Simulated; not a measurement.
# Au: valence photoemission at three photon energies

Gold (Au), cubic, space group Fm3̄m (No. 225), with a = 4.070 Å. Calculated with the r²SCAN functional and spin–orbit coupling (a plane-wave cutoff of 500 eV and 18 × 18 × 18 k-points); the density of states was taken on 30 × 30 × 30 k-points. Each shell's density of states is weighted with its atomic cross section and broadened (Gaussian of 0.35 eV, Lorentzian of 0.1 eV growing by 0.05 eV per eV of depth).

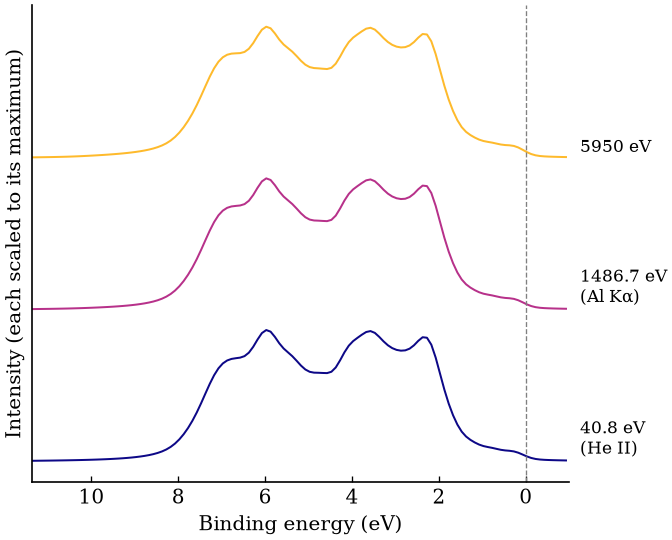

Shares of the plotted intensity:

| photon energy | Au 5d (%) |
| --- | --- |
| 40.8 eV (He II) | 100 |
| 1486.7 eV (Al Kα) | 99 |
| 5950 eV | 97 |

Measured spectra hold satellites and a background too, and their peaks are shifted by self-energy effects. r²SCAN puts filled localised shells such as Au 5d too close to the Fermi level.

Measured cost: 17 s on 4 threads of Intel Xeon 6975P-C (Granite Rapids), shared host (SCF and DOS, r2SCAN, spin-orbit, Au, 1 atom, k-mesh 18×18×18, cutoff 500 eV, dense mesh 30×30×30).
